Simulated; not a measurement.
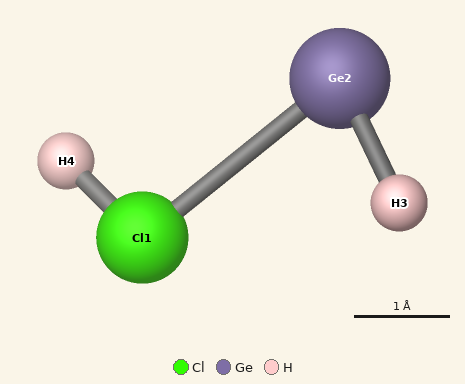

Fig. 1: The structure (ball-and-stick view, seen at a tilt; atoms are numbered from 1 in the order of the input). Sticks mark near contacts. Bond lengths as drawn: Cl–Ge 2.69 Å, Cl–H 1.28 Å and Ge–H 1.60 Å.

**Run report: GeH2Cl, single-point calculation**

The run: single-point calculation of GeH2Cl, multiplicity 2. Method and program: UHF-CCSD(T), frozen core/def2-TZVPP.

The geometry comes from this level: PBE0-D4/def2-TZVP.

Log
```
Functional definition: HF
  name "HF"
  cite "Fock, Z. Phys. 61, 126 (1930) doi:10.1007/BF01340294"
  parent pbe
  exchange = exact_x
  correlation = 0
these checks for a lower state are left out or cut short: cluster_reference
720 factors; integrals over basis functions are off by at most 9.7e-4 eV
mean field evaluation 1: about -69006.9969 eV, gradient 9.1e0 eV
mean field evaluation 2: about -69007.0004 eV, gradient 9.1e0 eV
mean field evaluation 4: about -69007.8368 eV, gradient 1.4e0 eV
mean field evaluation 8: about -69007.8613 eV, gradient 2.5e-3 eV
mean field evaluation 16: about -69007.7549 eV, gradient 1.5e0 eV
mean field -69007.86133453 eV, -2535.9921288355 hartree, gradient 6.0e-6 eV, S^2 0.767931; 4 other end points of the search recorded, 0 dependent functions left out
14 core orbitals not correlated: weight in the atoms' cores, before any rotation towards them, 1.000 or more for the frozen orbitals, at most 0.000 for the correlated occupied ones
reference -69007.86133453 eV, -2535.9921288355 hartree; 12, 11 occupied and 92, 93 virtual orbitals, 720 factors
second order -11.51166329 eV of doubles, -0.00000000 eV of singles
cycle   1  -11.89652534 eV  change   -3.8e-1 eV  update   8.0e-2
cycle   2  -12.28749714 eV  change   -3.9e-1 eV  update   2.7e-2
cycle   3  -12.32898768 eV  change   -4.1e-2 eV  update   1.2e-2
cycle   4  -12.32573329 eV  change    3.3e-3 eV  update   3.7e-3
cycle   5  -12.32624898 eV  change   -5.2e-4 eV  update   1.6e-3
cycle   6  -12.32590298 eV  change    3.5e-4 eV  update   1.0e-3
cycle   7  -12.32607578 eV  change   -1.7e-4 eV  update   5.2e-4
cycle   8  -12.32622870 eV  change   -1.5e-4 eV  update   2.1e-4
cycle   9  -12.32621607 eV  change    1.3e-5 eV  update   7.4e-5
cycle  10  -12.32620333 eV  change    1.3e-5 eV  update   3.2e-5
cycle  11  -12.32621721 eV  change   -1.4e-5 eV  update   1.3e-5
```

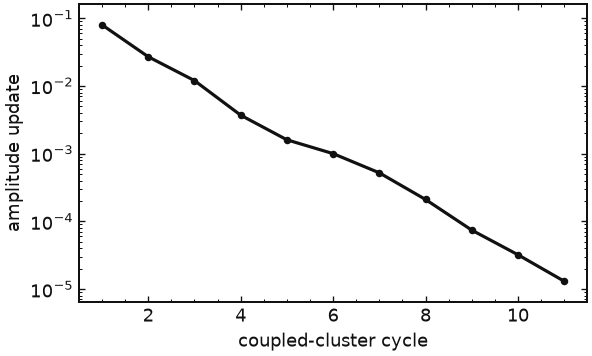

Fig. 2: Convergence of the coupled-cluster equations: amplitude update against the coupled-cluster cycle. The residual falls at every step.

```
perturbative correction -0.45448900 eV, -0.0167021628 hartree
Total energy: -69020.64204074 eV, -2536.4618111259 hartree
Checks for a lower state left out: cluster_reference
```

This output came from the following input.

Input
```yaml
crystal:
  periodic: [false, false, false]
  atoms:
    - {symbol: Cl, position_ang: [-1.602495, 0.164707, 0.953440]}
    - {symbol: Ge, position_ang: [0.544409, -0.651465, -0.441507]}
    - {symbol: H, position_ang: [-0.039523, 0.423095, -1.473444]}
    - {symbol: H, position_ang: [-1.445554, -0.576482, 1.988946]}
basis:
  gaussian: {orbitals: def2-TZVPP}
magnetization: {spin_polarized: true, initial_magnetization: 1}
correlation: {method: ccsd_t}
scf: {omitted_lower_state_checks: [cluster_reference]}
```

Launched with:
```bash
dft run in.yaml --threads 2 --pin off --events-out ev --progress --plain --max-ram 4352MiB
```

Summary

| quantity | value |
| --- | --- |
| outcome | converged |
| total energy | −69020.6420 eV |
| mean-field energy | −69007.8613 eV |
| CCSD correlation | −12.3262 eV |
| (T) correction | −0.4545 eV |
| T1 diagnostic | 0.012 |
| ⟨S²⟩ | 0.768 |
| SCF solution under orbital rotations | stable |
| hardware | 2 threads of Arm Neoverse V2, 23 GiB of memory available, shared host |
| wall time | 26 s (CPU time 51 s) |
| peak memory | 0.99 GiB |
